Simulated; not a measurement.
# How the magnetic order of MnS melts

MnS, trigonal, space group R3̄m (No. 166), a = 3.660 Å and c = 8.913 Å. Classical Heisenberg spins (432 of them), simulated by Monte Carlo with exchange couplings computed with PBEsol with a Hubbard term (U − J = 4.0 eV on Mn, a chosen value on which the result depends).

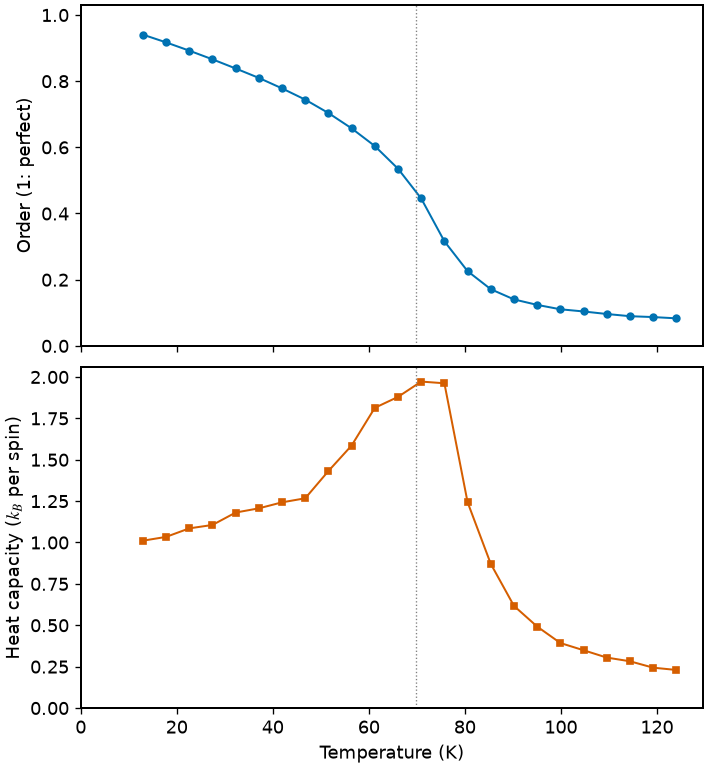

The heat capacity peaks near 70 K, where the antiferromagnetic order breaks down; the grid of temperatures makes this uncertain by some 5 K. Mean-field theory with the same couplings puts the transition at 107 K, about 50 % higher, because it leaves out the fluctuations of neighbouring spins. Couplings and temperature belong to the order that was computed; the real material may order differently. Above the peak a little order remains because the simulated piece of crystal is finite, and the scatter of the points is statistical. Towards low temperature the heat capacity tends to one k_B per spin, not to zero: the spins are classical vectors.

Whether MnS takes this structure at room conditions isn't tested here.

Measured cost: 3 min on 4 threads of Arm Neoverse V1, shared host (SCF, exchange couplings and bands, from a saved state, PBEsol+U, spin-polarised, MnS, 4 atoms, k-mesh 8×8×8, cutoff 420 eV). The earlier runs whose files it reads are not counted.
